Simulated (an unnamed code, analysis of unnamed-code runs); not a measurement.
# LiF (Fm-3m): V_F (F centre), q = 0

Wanted: the geometry of V_F (F centre) at charge 0 in LiF (Fm-3m), and the states that it brings. We take a cell of 216 host atoms with 1 F taken out.

Calculated with the unnamed code; plane-wave PAW DFT, PBE; relaxation and single points of a defect supercell.

## 1. Starting point

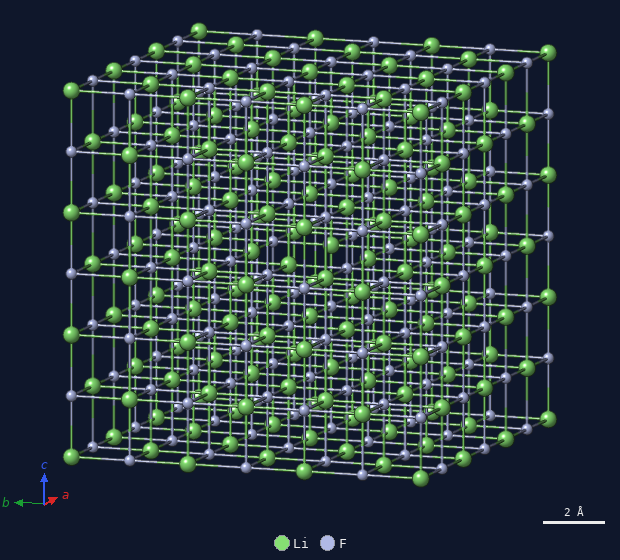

The cell as given, from a free direction (lithium green, fluorine light blue). Some periodic images of atoms are drawn too.

The cell holds 215 atoms: 108 Li and 107 F. Cell: a = 12.202 Å, b = 12.202 Å, c = 12.202 Å, α = 90.0°, β = 90.0°, γ = 90.0°. It derives from LiF (space group Fm-3m). Nearest the centre at fractional (0.500, 0.500, 0.500): Li107 at 2.03 Å, Li108 at 2.03 Å, Li106 at 2.03 Å, Li115 at 2.03 Å, Li177 at 2.03 Å, Li130 at 2.03 Å, F110 at 2.88 Å, F111 at 2.88 Å.

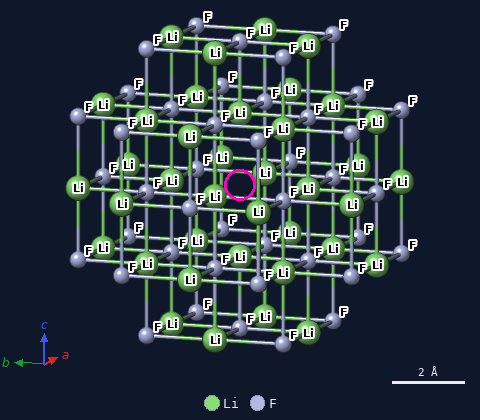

The atoms within 5 Å of the centre. A ring marks the centre wherever it is empty.

The host's dielectric constants go in as inputs: 2.05 for the electrons alone, 11.08 with the ions, from a response run on this crystal (DFPT, PBE) at that run's own cell.

The cell's shortest repeat is 12.2 Å.

Spin is on, and the cell's moment is fixed at 1 μB.

## 2. Relaxing the atoms, PBE

Each atom starts 0.05 Å or so off its site in a random direction: a symmetric start keeps its symmetry, and would miss off-centre moves and Jahn–Teller distortions. Forces are taken at the zone centre alone. The electron count is odd, so at least one spin is unpaired; this run locks the moment at 1 μB.

The input, q0_M1.relax_smeared/input.yaml:

```yaml
crystal:
  lattice:
    - [4.06748282, 0.0, 0.0]
    - [0.0, 4.06748282, 0.0]
    - [0.0, 0.0, 4.06748282]
  atoms:
    - { symbol: Li, position: [0.0, 0.0, 0.0] }
    - { symbol: Li, position: [0.0, 0.5, 0.5] }
    - { symbol: Li, position: [0.5, 0.0, 0.5] }
    - { symbol: Li, position: [0.5, 0.5, 0.0] }
    - { symbol: F, position: [0.0, 0.0, 0.5] }
    - { symbol: F, position: [0.0, 0.5, 0.0] }
    - { symbol: F, position: [0.5, 0.0, 0.0] }
    - { symbol: F, position: [0.5, 0.5, 0.5] }
  supercell: [3, 3, 3]
  defects: [{ vacancy: 111 }]
basis:
  ecutwfc: 420
  xc_grid: 2
hamiltonian:
  xc: pbe
kpoints:
  mp_grid: { grid: [1, 1, 1] }
magnetization:
  spin_polarized: true
  initial_magnetization: 1
  spin_locking: { lock_magnetization: hard }
scf:
  occupations: { method: fermi_dirac, width: 0.01 }
  max_iter: 80
output:
  forces: true
  charged_corrections: { epsilon: 2.05, static_epsilon: 11.08 }
relax:
  f_tol: 0.01
  max_steps: 80
  random_displacement: { amplitude: 0.05, seed: 7 }
checkpoint:
  write: "../q0_M1.relax_smeared.run"
  compress: false
  write_wavefunctions: true
  write_every: 100000
```

Command:

```
$ dft run input.yaml --threads 4 --pin off --max-ram 18841MiB --backend cpu --events-out ev --progress --plain --runs-dir out
```

Numbers of over 12 decimals in the logs are rounded to 6 here.

What it wrote:

```text
[... repeated set-up lines and file paths are left out, and long positions are rounded to six places ...]
Engine: dft, aarch64-unknown-linux-gnu
Pseudopotentials: kind: paw
Pseudopotential: Li, paw, valence charge 3, recommended cutoff 420 eV (normal), Li.paw
Pseudopotential: F, paw, valence charge 7, recommended cutoff 420 eV (normal), F.paw
Functional definition: PBE
  parameter kappa = 0.804
  parameter beta = 0.066725
  exchange = pbe_x(kappa = kappa, mu = beta*pi^2/3)
  correlation = pbe_c(beta = beta)
Crystal: 215 atoms, lattice volume = 1816.942 Å³
Basis set: ecut = 420 eV, 35513 PW (Γ), exchange–correlation on 180×180×180 points (8 copies of the dense FFT grid, shifted against one another)
Bands: 752, of which v1, the nominal top of the filled ones, is band 537 counted from 1 (536 counted from 0)
Symmetry: 1 space group operations
k-points: 1
Non-local potential: Li, projectors of the file, l = 0: 3, l = 1: 2, l = 2: 1
Non-local potential: F, projectors of the file, l = 0: 2, l = 1: 2, l = 2: 1
PAW form: soft (Blöchl's): semilocal exchange-correlation on the pseudo side does not see the compensation charge
PAW one-centre angular grid: Li, 110 points (default); XC on 64 Gauss nodes
PAW one-centre angular grid: F, 110 points (default); XC on 64 Gauss nodes
Initial density: superposition of atomic densities (chi_scale 0.1, normalization cell, long waves kept (reshape's long-wave potential 0.32 eV rms))
Starting moments: Σ|m| = 1 μB on 215 of 215 sites
Initial wavefunctions: pseudopotential atomic-orbital guess
Functional: x = pbe(κ = 0.804, μ = 0.219515), c = pbe(β = 0.066725)
SCF iter   1: F=—  HF=-108931.979603 eV  |F-HF|=—  |Δ(HF+E_count)|=         —  Δρ=2.91e-2 (↑2.85e-2 ↓2.91e-2)  dr2=3.43e1  dr2_m=8.60e-2  M=1.000 μB ∫|m|=1.044 μB  β_m=0.30  ethr=3.10e-3  ⟨swp⟩=6.0  Hψ=6492  notcnv=0  defer=166
preconditioner: auto → Resta (q_TF=auto, 2.499 Å⁻¹)  ε∞=2.8  [insulator: Δε(μ)=3.855 eV  Ē_g=19.118 eV  σ=0.010 eV  W_gap=1.00  n_scr=460 (ndim 8)  ℏωp=25.5 eV  f_vac=0.000  D(μ)=0.00/eV (n_scr^D=0)  ε∞_Penn≈2.8]
spin=Collinear: Resta preconditioning applied to the charge; magnetization (m = ρ↑ − ρ↓) channel mixes plain (no charge-response kernel on spin).
SCF iter   2: F=—  HF=-108931.602836 eV  |F-HF|=—  |Δ(HF+E_count)|=   3.77e-1  Δρ=2.06e-2 (↑2.00e-2 ↓2.06e-2)  dr2=1.71e1  dr2_m=4.67e-2  M=1.000 μB ∫|m|=1.036 μB  β_m=0.63  ethr=3.10e-3  ⟨swp⟩=2.0  Hψ=1740  notcnv=0  defer=422
SCF iter   3: F=—  HF=-108932.770253 eV  |F-HF|=—  |Δ(HF+E_count)|=    1.17e0  Δρ=6.18e-3 (↑6.18e-3 ↓6.13e-3)  dr2=1.61e0  dr2_m=5.40e-4  M=1.000 μB ∫|m|=1.021 μB  β_m=0.60  ethr=1.60e-3  ⟨swp⟩=4.0  Hψ=2826  notcnv=0  defer=419
SCF iter   4: F=—  HF=-108932.687144 eV  |F-HF|=—  |Δ(HF+E_count)|=   8.31e-2  Δρ=1.19e-3 (↑1.15e-3 ↓1.19e-3)  dr2=4.38e-2  dr2_m=2.46e-4  M=1.000 μB ∫|m|=1.018 μB  β_m=0.80  ethr=1.50e-4  ⟨swp⟩=3.5  Hψ=1930  notcnv=0  defer=416
SCF iter   5: F=—  HF=-108932.785406 eV  |F-HF|=—  |Δ(HF+E_count)|=   9.83e-2  Δρ=2.76e-4 (↑2.67e-4 ↓2.76e-4)  dr2=3.53e-3  dr2_m=3.60e-6  M=1.000 μB ∫|m|=1.015 μB  β_m=0.79  ethr=4.08e-6  ⟨swp⟩=3.5  Hψ=2084  notcnv=0  defer=416
SCF iter   6: F=—  HF=-108932.785300 eV  |F-HF|=—  |Δ(HF+E_count)|=   1.06e-4  Δρ=1.41e-4 (↑1.40e-4 ↓1.41e-4)  dr2=8.09e-4  dr2_m=5.88e-7  M=1.000 μB ∫|m|=1.014 μB  β_m=0.67  ethr=3.29e-7  ⟨swp⟩=2.5  Hψ=2282  notcnv=0  defer=416
SCF iter   7: F=—  HF=-108932.791059 eV  |F-HF|=—  |Δ(HF+E_count)|=   5.76e-3  Δρ=2.25e-5 (↑2.25e-5 ↓2.02e-5)  dr2=1.80e-5  dr2_m=3.26e-7  M=1.000 μB ∫|m|=1.014 μB  β_m=0.84  ethr=7.54e-8  ⟨swp⟩=2.0  Hψ=2073  notcnv=0  defer=416
SCF iter   8: F=-108932.791089 eV  HF=-108932.791089 eV  |F-HF|=1.01e-7  |Δ(HF+E_count)|=   2.98e-5  Δρ=4.93e-6 (↑4.85e-6 ↓4.93e-6)  dr2=1.04e-6  dr2_m=7.68e-9  M=1.000 μB ∫|m|=1.013 μB  ethr=2.33e-10  ⟨swp⟩=3.0  Hψ=3549  notcnv=0
SCF 1 converged in 8 iterations: F = -108932.791089 eV  dr2 = 1.04e-6
  greatest PAW one-centre occupation: 1.000 electrons in one spin orbital (limit 2), on the Li atom at site 83 (counted from 0), in its partial waves of l = 0
relax step   1: F+E_penalty+E_count = -108932.79108922 eV  Δ(F+E_penalty+E_count) = +0.000e0 eV  max|allowed force component| = 4.728e-1 eV/Å  Δτ_max = 0.0000 Å  (8 SCF iters, dr2 threshold 2.50e-6 eV, accepted)
[... the SCF cycles and remarks between the steps are left out from here to the last step ...]
relax step   2: F+E_penalty+E_count = -108933.45645999 eV  Δ(F+E_penalty+E_count) = -6.654e-1 eV  max|allowed force component| = 2.148e-1 eV/Å  Δτ_max = 0.0624 Å  (6 SCF iters, dr2 threshold 1.40e-5 eV, accepted)
relax step   3: F+E_penalty+E_count = -108933.92562073 eV  Δ(F+E_penalty+E_count) = -4.692e-1 eV  max|allowed force component| = 3.732e-2 eV/Å  Δτ_max = 0.0610 Å  (7 SCF iters, dr2 threshold 2.88e-6 eV, accepted)
SCF iter   1: F=—  HF=-108933.922291 eV  |F-HF|=—  |Δ(HF+E_count)|=         —  Δρ=2.57e-4 (↑2.48e-4 ↓2.57e-4)  dr2=1.46e-3  dr2_m=4.57e-6  M=1.000 μB ∫|m|=1.013 μB  β_m=0.30  ethr=2.28e-6  ⟨swp⟩=5.0  Hψ=3428  notcnv=0  defer=416
SCF iter   2: F=—  HF=-108933.922430 eV  |F-HF|=—  |Δ(HF+E_count)|=   1.38e-4  Δρ=1.83e-4 (↑1.76e-4 ↓1.83e-4)  dr2=8.23e-4  dr2_m=2.33e-6  M=1.000 μB ∫|m|=1.013 μB  β_m=0.65  ethr=1.36e-7  ⟨swp⟩=1.5  Hψ=1731  notcnv=0  defer=416
SCF iter   3: F=—  HF=-108933.922674 eV  |F-HF|=—  |Δ(HF+E_count)|=   2.44e-4  Δρ=1.63e-5 (↑1.57e-5 ↓1.63e-5)  dr2=1.40e-5  dr2_m=1.57e-8  M=1.000 μB ∫|m|=1.013 μB  β_m=0.72  ethr=7.67e-8  ⟨swp⟩=2.0  Hψ=1958  notcnv=0  defer=416
SCF iter   4: F=—  HF=-108933.928377 eV  |F-HF|=—  |Δ(HF+E_count)|=   5.70e-3  Δρ=8.91e-6 (↑8.82e-6 ↓8.91e-6)  dr2=3.45e-6  dr2_m=6.43e-9  M=1.000 μB ∫|m|=1.013 μB  β_m=0.69  ethr=1.30e-9  ⟨swp⟩=2.0  Hψ=1931  notcnv=0  defer=416
SCF iter   5: F=—  HF=-108933.928376 eV  |F-HF|=—  |Δ(HF+E_count)|=   3.94e-7  Δρ=2.12e-6 (↑2.09e-6 ↓2.12e-6)  dr2=2.17e-7  dr2_m=1.54e-9  M=1.000 μB ∫|m|=1.013 μB  β_m=0.84  ethr=3.21e-10  ⟨swp⟩=2.0  Hψ=1939  notcnv=0  defer=416
SCF iter   6: F=-108933.928376 eV  HF=-108933.928376 eV  |F-HF|=2.34e-9  |Δ(HF+E_count)|=   1.06e-7  Δρ=5.81e-7 (↑5.81e-7 ↓5.74e-7)  dr2=1.68e-8  dr2_m=9.34e-11  M=1.000 μB ∫|m|=1.013 μB  ethr=9.32e-12  ⟨swp⟩=3.0  Hψ=3032  notcnv=0
SCF 4 converged in 6 iterations: F = -108933.928376 eV  dr2 = 1.68e-8
relax step   4: F+E_penalty+E_count = -108933.92837634 eV  Δ(F+E_penalty+E_count) = -2.756e-3 eV  max|allowed force component| = 4.508e-3 eV/Å  Δτ_max = 0.0089 Å  (6 SCF iters, accepted)
NSCF: frozen V_eff on 1 k-points
the band table was solved once a step of the walk had ended and its energy, with any forces and stress, was formed, with the checks that follow a solve (5598 applications of the Hamiltonian). They found nothing against the state; [...]
SCF converged after 6 iterations
Stability checked in part: among states of this total moment the steps that led to this state did not find it unstable. No probe was made; neither looks for a lower state of another moment (fixed_total_moment; see scf.lower_state_search)
Magnetization: 1.0000 μB (537.0000 up, 536.0000 down)
Absolute magnetization: 1.0133 μB (∫|ρ↑−ρ↓|, with the PAW one-centre terms)
Spin contamination: 0.0006 ħ² per cell (⟨S²⟩ above its minimum at these occupations)
Per-site moments (μB) at R_I (Å): [(2.184097908707323e-7, 0.838616), (9.617301383275232e-7, 0.838569), (9.602284310062554e-7, 0.838662), [... 212 left out ...]
Free energy (F): -108933.928376 eV
Harris-Foulkes:  -108933.928376 eV  (|F-HF|=2.34e-9)
Internal energy: -108933.928376 eV  (E = F + TS)
E sigma→0 (E₀):  -108933.928376 eV
Fermi energy:    7.420474 (↑ 8.112532, ↓ 4.483949) eV
--- Per-component energies (eV) ---
  E_band       = -12940.757914
  E_kinetic    = 24658.187301
  E_local      = -70289.225975  (includes V_loc(G=0)·N_el)
  E_nonlocal   = 4281.093149
  E_hartree    = 24740.139680
  E_xc         = -9826.832471
  E_vxc        = -12604.277445  (∫ρ·V_xc dr)
  E_paw        = -23748.514156  (= ΣΔE_a)
  E_vpaw       = -8467.057106  (= ΣTr[D̂ρ^β])
  E_aug_tail   = 0.239531  (compensation charges beyond the density's cutoff)
  E_ewald      = -58749.015436
  E_smearing   = -0.000000  (= −TS)
  E_closure    = 0.000000  (closes the sum)
  Σ components = -108933.928376   (vs F -108933.928376, Δ=0.00e0)
--- Forces (eV/Å), atoms counted from 1 ---
  atom   1  Li     0.00004410    -0.00005459     0.00015959
  atom   2  Li    -0.00018664     0.00079320     0.00060758
  [... 103 atoms left out ...]
  atom 106  Li     0.00402036     0.00026652    -0.00033071
  atom 107  Li    -0.00047241     0.00449915    -0.00004481
  atom 108  Li     0.00030715    -0.00028885     0.00415010
  [... 6 atoms left out ...]
  atom 115  Li    -0.00029299     0.00013096    -0.00427792
  [... 14 atoms left out ...]
  atom 130  Li     0.00001919    -0.00388029    -0.00011668
  [... 11 atoms left out ...]
  atom 142  F      0.00043811     0.00133840     0.00144956
  [... 34 atoms left out ...]
  atom 177  Li    -0.00399080    -0.00015575    -0.00007835
  [... 2 atoms left out ...]
  atom 180  F      0.00217420    -0.00157222     0.00045764
  [... 8 atoms left out ...]
  atom 189  F      0.00161400     0.00030806     0.00149283
  [... 14 atoms left out ...]
  atom 204  F      0.00166747     0.00145137     0.00021431
  [... 11 atoms left out ...]
  max |Σ_I F_I| component: 1.91e-3 eV/Å
--- Band table (eV) ---
  k-point 0 ↑: bands = ["-40.2358", "-40.2210", "-40.2209", "-40.2188", [... 744 left out ...] "18.0195", "18.0243", "18.0244", "18.0326"]
  k-point 0 ↓: bands = ["-40.2356", "-40.2208", "-40.2208", "-40.2186", [... 744 left out ...] "18.0239", "18.0240", "18.0295", "18.0362"]
--- Relaxed structure (4 steps of the walk, 4 accepted, 0 SCFs on fresh bases) ---
  F+E_penalty+E_count = -108933.92837634 eV   max|allowed force component| = 4.508e-3 eV/Å
  atoms:
    - { symbol: Li, position: [0.000161, 0.000159, 4.19592301437645e-5] }
    - { symbol: Li, position: [0.000170, 0.166760, 0.166661] }
    [... 103 atoms left out ...]
    - { symbol: Li, position: [0.329243, 0.500138, 0.500062] }
    - { symbol: Li, position: [0.500172, 0.329224, 0.500045] }
    - { symbol: Li, position: [0.500141, 0.500163, 0.329130] }
    [... 6 atoms left out ...]
    - { symbol: Li, position: [0.500157, 0.500148, 0.670972] }
    [... 14 atoms left out ...]
    - { symbol: Li, position: [0.500147, 0.671072, 0.500053] }
    [... 11 atoms left out ...]
    - { symbol: F, position: [0.500152, 0.667615, 0.667509] }
    [... 34 atoms left out ...]
    - { symbol: Li, position: [0.671073, 0.500154, 0.500040] }
    [... 2 atoms left out ...]
    - { symbol: F, position: [0.667599, 0.332704, 0.500047] }
    [... 8 atoms left out ...]
    - { symbol: F, position: [0.667607, 0.500151, 0.667508] }
    [... 14 atoms left out ...]
    - { symbol: F, position: [0.667611, 0.667607, 0.500051] }
    [... 11 atoms left out ...]
```

It took 6.4 min on 4 threads of Arm Neoverse V1, shared host; peak memory 7.4 GiB; 25 min of CPU time.

Step by step:

| step | energy less that of the first step (eV) | largest force component (eV/Å) |
| --- | --- | --- |
| 1 | 0.0000 | 0.4728 |
| 2 | -0.6654 | 0.2148 |
| 3 | -1.1345 | 0.0373 |
| 4 | -1.1373 | 0.0045 |

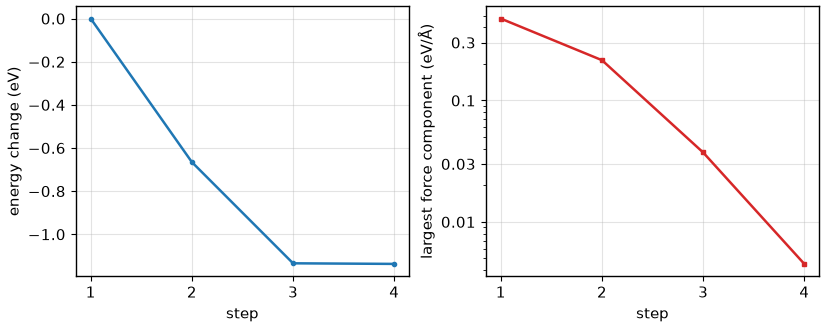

Energy and largest force along the relaxation.

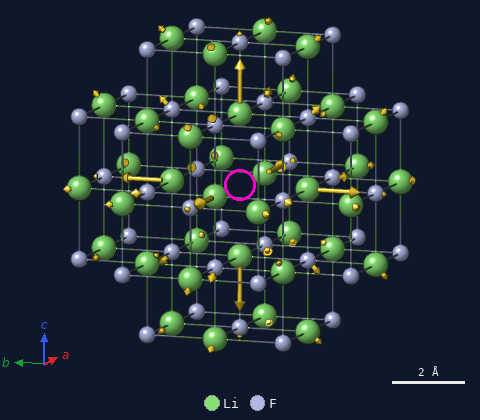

Displacements in the relaxation from the typed sites near the centre, exaggerated, the mean shift taken out; the longest in the cell stands for 0.05 Å. A ring marks the centre wherever it is empty.

The atoms that moved most (Å, from the sites as typed, ahead of the random displacement, the mean shift of all atoms taken out):

| atom | dx | dy | dz | length |
| --- | --- | --- | --- | --- |
| Li107 | 0.000 | -0.052 | 0.000 | 0.052 |
| Li108 | 0.000 | 0.000 | -0.052 | 0.052 |
| Li106 | -0.052 | 0.000 | 0.000 | 0.052 |
| Li115 | 0.000 | 0.000 | 0.052 | 0.052 |
| Li130 | 0.000 | 0.052 | 0.000 | 0.052 |
| Li177 | 0.052 | 0.000 | 0.000 | 0.052 |
| F134 | 0.000 | 0.010 | -0.010 | 0.014 |
| F142 | 0.000 | 0.010 | 0.010 | 0.014 |

The largest force component ends at 0.0045 eV/Å, within the tolerance of 0.01 eV/Å. The energy fell by 1.14 eV, counted from the randomly displaced start.

The atoms nearest to the centre after the run:

| atom | distance (Å) |
| --- | --- |
| Li106 | 2.084 |
| Li107 | 2.084 |
| Li108 | 2.085 |
| Li115 | 2.086 |
| Li130 | 2.087 |
| Li177 | 2.088 |
| F109 | 2.887 |
| F110 | 2.888 |
| F111 | 2.888 |
| F118 | 2.889 |
| F117 | 2.889 |
| F180 | 2.890 |
| F132 | 2.890 |
| F181 | 2.891 |
| F134 | 2.891 |
| F189 | 2.892 |

(Continued in part 2 of 2.)

[Logs are printed without paths, hosts, clocks, repeated set-up lines and the standing remarks that a program may print on its own settings, such as how far it seeks lower states.]

[Hosts, paths, dates, database ids (printed as entryN), source tags and the programs' standing remarks are cut or masked in the printed files.]

[A defect's name tells the site on which it was built; relaxed atoms can leave that site.]

[For some hosts the program warned that the k-mesh of the response run may be too coarse for force constants and the static dielectric constant; such warnings are not shown here.]
